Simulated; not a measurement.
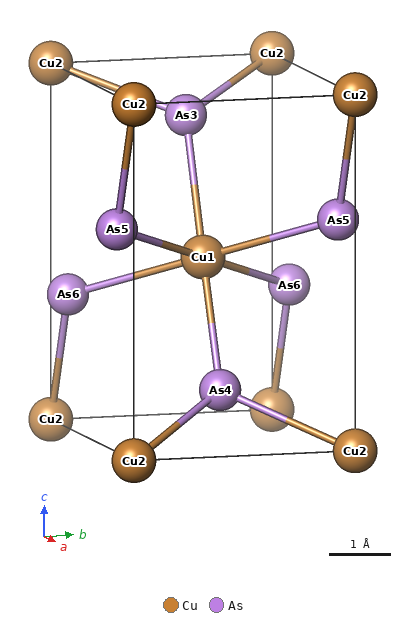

**Figure 1.** The input geometry (ball-and-stick view of the cell of the calculation, set on other vectors, seen slightly off an axis; atoms are numbered from 1 in the order of the input). An atom can appear more than once, as a periodic image.

# CuAs₂: single-point calculation

System: CuAs₂ (Pm, 6 atoms in the cell).
Method: DFT PBE, scalar-relativistic, plane waves, PAW, no spin polarisation.

The structure derives from a Materials Project entry. Figures and captions count atoms from 1; the log counts them from 0 in places.

### The input
```yaml
crystal:
  lattice:
    - [4.805974, 0.0, 0.0]
    - [0.0, 5.960606, 0.0]
    - [0.0, 0.0, 3.820723]
  atoms:
    - { symbol: Cu, position: [0.5, 0.5, 0.5] }
    - { symbol: Cu, position: [0.0, 0.0, 0.0] }
    - { symbol: As, position: [0.294026, 0.874616, 0.5] }
    - { symbol: As, position: [0.705974, 0.1505492265, 0.5] }
    - { symbol: As, position: [0.794026, 0.625384, 0.0] }
    - { symbol: As, position: [0.205974, 0.374616, 0.0] }
basis:
  ecutwfc: 420
  fft_grid_basis: typed
kpoints:
  mp_grid: { grid: [8, 6, 10] }
hamiltonian:
  xc: pbe
  pseudopotentials: { kind: paw }
scf:
  occupations: { method: gaussian, width: 0.05 }
output:
  forces: true
  stress: true
  eigenvalues: true
  bader: true
  write_density: true
  volumetric_format: npy
```

Machine: 2 threads of Arm Neoverse N1, 98 GiB of memory available, shared host.

Launch command:
```bash
dft run input.yaml --threads 2 --pin off --max-ram 4096MiB --backend cpu --events-out ev --progress --plain --runs-dir out
```

### Log
```
Engine: dft, aarch64-unknown-linux-gnu
Pseudopotentials: kind: paw
Pseudopotential: Cu, paw, valence charge 19, recommended cutoff 420 eV (normal), Cu.paw
Pseudopotential: As, paw, valence charge 15, recommended cutoff 420 eV (normal), As.paw
Functional definition: PBE
  parameter kappa = 0.804
  parameter beta = 0.06672455060314922
  exchange = pbe_x(kappa = kappa, mu = beta*pi^2/3)
  correlation = pbe_c(beta = beta)
Crystal: 6 atoms, lattice volume = 109.450 Å³
Basis set: ecut = 420 eV, 2123 PW (Γ), exchange–correlation on 72×80×54 points (8 copies of the dense FFT grid, shifted against one another)
Bands: 59, of which v1, the nominal top of the filled ones, is band 49 counted from 1 (48 counted from 0)
Symmetry: 2 space group operations
Space group: Pm (ITA 6), of the structure as read, at distance tolerance 4.8e-5 Å
k-points: 156 of 480 (time reversal used)
Non-local potential: Cu, projectors of the file, l = 0: 3, l = 1: 2, l = 2: 3, l = 3: 1
Non-local potential: As, projectors of the file, l = 0: 2, l = 1: 2, l = 2: 3, l = 3: 1
PAW form: soft (Blöchl's): semilocal exchange-correlation on the pseudo side does not see the compensation charge
PAW one-centre angular grid: Cu, 590 points (default); XC on 64 Gauss nodes
PAW one-centre angular grid: As, 590 points (default); XC on 64 Gauss nodes
Initial density: superposition of atomic densities (neutral atoms: chi_scale 0, normalization atom), corrected by the library's trained network
Initial wavefunctions: pseudopotential atomic-orbital guess
Functional: x = pbe(κ = 0.804, μ = 0.2195149727645171), c = pbe(β = 0.06672455060314922)
SCF iter   1: F=—  HF=-32674.341518 eV  |F-HF|=—  |Δ(HF+E_count)|=         —  Δρ=2.59e-3  dr2=5.25e-3  ethr=1.77e-3  ⟨swp⟩=5.9  Hψ=30755  notcnv=0  defer=71
preconditioner: auto → Kerker (q_TF=auto, 2.679 Å⁻¹)  [metal: Δε(μ)=0.017 eV  Ē_g=9.128 eV  σ=0.050 eV  W_gap=0.20  n_scr=38 (ndim 8)  ℏωp=23.0 eV  f_vac=0.010  D(μ)=2.92/eV (n_scr^D=20)]
SCF iter   2: F=—  HF=-32674.341699 eV  |F-HF|=—  |Δ(HF+E_count)|=   1.81e-4  Δρ=1.11e-3  dr2=1.13e-3  ethr=5.35e-6  ⟨swp⟩=2.0  Hψ=13317  notcnv=0  defer=233
SCF iter   3: F=—  HF=-32674.341723 eV  |F-HF|=—  |Δ(HF+E_count)|=   2.43e-5  Δρ=6.48e-4  dr2=4.52e-4  ethr=1.15e-6  ⟨swp⟩=2.0  Hψ=11055  notcnv=0  defer=233
SCF iter   4: F=—  HF=-32674.341694 eV  |F-HF|=—  |Δ(HF+E_count)|=   2.93e-5  Δρ=1.65e-4  dr2=3.52e-5  ethr=4.62e-7  ⟨swp⟩=2.0  Hψ=11288  notcnv=0  defer=233
SCF iter   5: F=—  HF=-32674.341703 eV  |F-HF|=—  |Δ(HF+E_count)|=   9.25e-6  Δρ=7.44e-5  dr2=6.47e-6  ethr=3.59e-8  ⟨swp⟩=2.0  Hψ=11572  notcnv=0  defer=233
SCF iter   6: F=—  HF=-32674.341704 eV  |F-HF|=—  |Δ(HF+E_count)|=   4.50e-7  Δρ=2.87e-5  dr2=9.57e-7  ethr=6.60e-9  ⟨swp⟩=2.0  Hψ=12517  notcnv=0  defer=233
SCF iter   7: F=—  HF=-32674.341704 eV  |F-HF|=—  |Δ(HF+E_count)|=   6.75e-8  Δρ=2.26e-5  dr2=4.76e-7  ethr=9.76e-10  ⟨swp⟩=2.0  Hψ=15835  notcnv=0  defer=233
SCF iter   8: F=-32674.341704 eV  HF=-32674.341704 eV  |F-HF|=1.04e-7  |Δ(HF+E_count)|=   1.41e-8  Δρ=8.30e-6  dr2=7.68e-8  ethr=1.02e-10  ⟨swp⟩=7.2  Hψ=40527  notcnv=0
SCF 1 converged in 8 iterations: F = -32674.341704 eV  dr2 = 7.68e-8
  greatest PAW one-centre occupation: 1.000 electrons in one spin orbital (limit 2), on the Cu atom at site 1 (counted from 0), in its partial waves of l = 0
SCF converged after 8 iterations
Free energy (F): -32674.341704 eV
Harris-Foulkes:  -32674.341704 eV  (|F-HF|=1.04e-7)
Internal energy: -32674.338046 eV  (E = F + TS)
E sigma→0 (E₀):  -32674.339875 eV
Entropy (-TS):   -0.003657 eV (-0.610 meV/atom)
Fermi energy:    11.718065 eV
--- Per-component energies (eV) ---
  E_band       = -1788.938138
  E_kinetic    = 1007.599509
  E_local      = -16452.463373  (includes V_loc(G=0)·N_el)
  E_nonlocal   = -1911.274642
  E_hartree    = 8037.410087
  E_xc         = -496.231679
  E_vxc        = -548.462328  (∫ρ·V_xc dr)
  E_paw        = -10657.402354  (= ΣΔE_a)
  E_vpaw       = 40.862563  (= ΣTr[D̂ρ^β])
  E_aug_tail   = 0.000578  (compensation charges beyond the density's cutoff)
  E_ewald      = -12201.976173
  E_smearing   = -0.003657  (= −TS)
  E_closure    = 0.000000  (closes the sum)
  Σ components = -32674.341704   (vs F -32674.341704, Δ=0.00e0)
--- Forces (eV/Å), atoms counted from 1 ---
  atom   1  Cu    -0.26965619     0.66017457     0.00000000
  atom   2  Cu    -0.09057566     0.11875848     0.00000000
  atom   3  As     0.13218441     0.25021658    -0.00000000
  atom   4  As     0.23445099    -1.25329533    -0.00000000
  atom   5  As    -0.01146375     0.26762542    -0.00000000
  atom   6  As     0.00504386    -0.04347998     0.00000000
  max |Σ_I F_I| component: 1.63e-5 eV/Å
--- Stress (GPa, compression-positive) ---
       -0.109846      -1.546956      -0.000000
       -1.546955       2.217734       0.000000
       -0.000000       0.000000       0.101336
  P = ⅓ Tr σ = 0.7364 GPa (7.364 kbar)
--- Band table (eV; the first three rows and the last of 156) ---
  k-point 0: bands = ["-101.8825", "-101.6533", "-59.3240", "-59.2308", "-59.1611", "-59.0726", "-59.0071", "-58.9531", "-24.1364", "-24.0954", "-24.0931", "-24.0912", "-24.0723", "-24.0684", "-24.0624", "-24.0609", "-24.0570", "-24.0539", "-24.0472", "-24.0412", "-24.0405", "-24.0332", "-24.0272", "-24.0210", "-24.0169", "-24.0093", "-24.0012", "-23.9998", "-2.0147", "0.5330", "1.6458", "2.6250", "5.7067", "6.6220", "7.0834", "7.5063", "7.6732", "7.9914", "8.0586", "8.1556", "8.2510", "8.2708", "8.6415", "8.7890", "8.9625", "9.3887", "9.8451", "10.3145", "12.0797", "13.5854", "13.7948", "14.3992", "14.6388", "15.3493", "16.5751", "17.1570", "17.5920", "17.9480", "18.2057"]
  k-point 1: bands = ["-101.8825", "-101.6533", "-59.3240", "-59.2309", "-59.1611", "-59.0726", "-59.0072", "-58.9531", "-24.1363", "-24.0954", "-24.0936", "-24.0907", "-24.0722", "-24.0684", "-24.0624", "-24.0610", "-24.0570", "-24.0539", "-24.0471", "-24.0411", "-24.0404", "-24.0334", "-24.0271", "-24.0209", "-24.0169", "-24.0093", "-24.0010", "-23.9999", "-1.9372", "0.5310", "1.6944", "2.6346", "5.7877", "6.6236", "7.1091", "7.4915", "7.5915", "7.9567", "8.0258", "8.0959", "8.2035", "8.2504", "8.3472", "8.9961", "9.0277", "9.2501", "9.8390", "10.5855", "11.5893", "13.0191", "13.7463", "13.8761", "14.9526", "15.8070", "16.4071", "17.0461", "17.3818", "18.5085", "18.9756"]
  k-point 2: bands = ["-101.8825", "-101.6533", "-59.3240", "-59.2309", "-59.1611", "-59.0726", "-59.0072", "-58.9531", "-24.1363", "-24.0954", "-24.0944", "-24.0899", "-24.0720", "-24.0683", "-24.0625", "-24.0613", "-24.0568", "-24.0539", "-24.0469", "-24.0407", "-24.0401", "-24.0340", "-24.0268", "-24.0208", "-24.0170", "-24.0093", "-24.0006", "-24.0001", "-1.7102", "0.4977", "1.8317", "2.6536", "6.0009", "6.5852", "7.1576", "7.3311", "7.4666", "7.6152", "8.0343", "8.0842", "8.1708", "8.2037", "8.2914", "8.7201", "9.0448", "9.5230", "9.7618", "10.7270", "11.0045", "12.3848", "12.5861", "13.6606", "14.8460", "15.9027", "16.3761", "17.0670", "18.0320", "19.0612", "19.4568"]
  k-point 155: bands = ["-101.8825", "-101.6533", "-59.3240", "-59.2311", "-59.1611", "-59.0726", "-59.0074", "-58.9531", "-24.1365", "-24.0992", "-24.0927", "-24.0899", "-24.0708", "-24.0654", "-24.0633", "-24.0621", "-24.0569", "-24.0535", "-24.0475", "-24.0393", "-24.0380", "-24.0359", "-24.0258", "-24.0198", "-24.0174", "-24.0104", "-24.0003", "-23.9991", "0.1746", "0.4320", "1.5499", "1.5958", "5.7938", "5.8131", "6.2642", "6.2666", "7.5086", "7.7780", "7.9552", "8.0384", "8.1612", "8.2468", "8.3115", "8.4664", "8.5986", "8.6524", "10.7472", "10.7680", "12.6405", "12.7398", "13.0273", "13.1623", "13.9788", "14.2268", "17.6526", "17.9938", "18.1790", "18.6254", "19.8750"]
--- Bader charges: 6 sites ---
  site symbol  charge [e]  shift [e]
     0     Cu      0.0976     0.0043
     1     Cu      0.1252     0.0051
     2     As     -0.0667     0.0026
     3     As     -0.0521     0.0017
     4     As     -0.0537     0.0026
     5     As     -0.0503     0.0026
  estimated error of the sums over rays = 5.4e-4 e
```

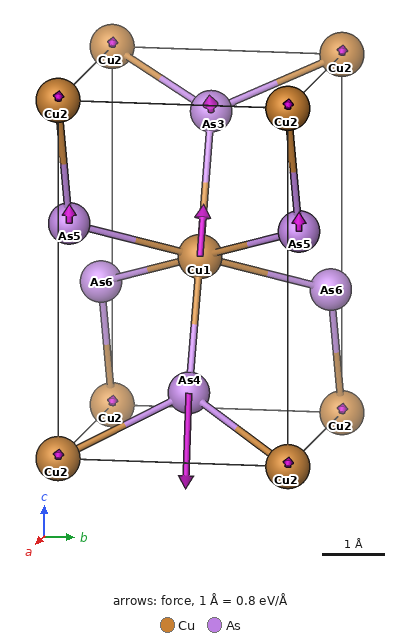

**Figure 2.** Forces on the atoms as pink arrows (ball-and-stick view of the cell of the calculation, set on other vectors, seen slightly off an axis; atoms are numbered from 1 in the order of the input); the smallest are left out. The largest act on As4 (1.28 eV/Å); Cu1 (0.71 eV/Å). The geometry is not a stationary point of this energy.

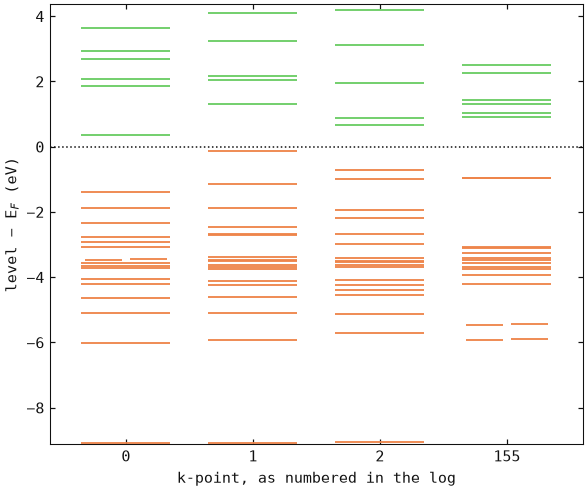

**Figure 3.** Kohn–Sham levels near the Fermi level (dotted) at the few k-points that the log prints; levels within 0.02 eV of each other stand side by side. The system is metallic on the full mesh.

### Results in brief

```json
{"quantity": "outcome", "value": "converged"}
{"quantity": "space group (tolerance 0.01 Å)", "value": "Pm (6)"}
{"quantity": "electrons treated", "value": "98"}
{"quantity": "free energy", "value": "−32674.3417 eV"}
{"quantity": "Fermi energy", "value": "11.718 eV"}
{"quantity": "gap on the k-point mesh", "value": "none (metallic)"}
{"quantity": "pressure", "value": "0.74 GPa"}
{"quantity": "largest force (length of the vector)", "value": "1.275 eV/Å"}
{"quantity": "wall time", "value": "2.4 min (CPU time 4.7 min)"}
{"quantity": "peak memory", "value": "0.85 GiB"}
```
